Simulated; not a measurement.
# Neighbours in YbC₆, shell by shell

YbC₆ (space group P6₃/mmc, No. 194); a = 4.325 Å and c = 8.664 Å. Cell and atoms were relaxed with PBEsol.

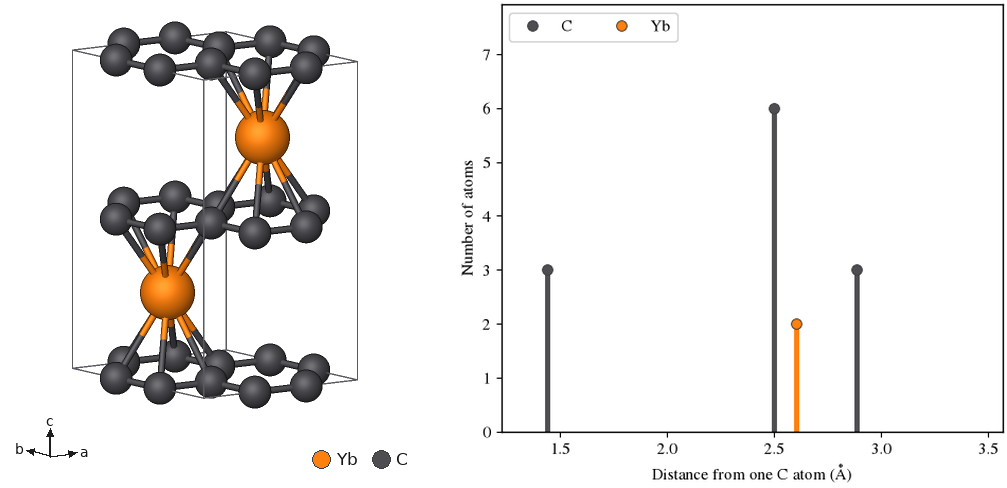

Counting outward from one C, the atoms come in shells: 3 C at 1.44 Å, 6 C at 2.50 Å, 2 Yb at 2.60 Å and 3 C at 2.88 Å. A pair distribution function has its peaks at these distances, each broadened by the atoms' motion. The nearest atoms are C themselves.

```
distance (Å)  element  atoms
       1.442        C      3
       2.497        C      6
       2.602       Yb      2
       2.883        C      3
```

Cost of the run (cell relaxation, PBEsol, spin-orbit, YbC6, 14 atoms, k-mesh 12×12×6, cutoff 600 eV): 28 min of wall time on 4 threads of Intel Xeon at 2.50GHz (Skylake/Cascade Lake), shared host.
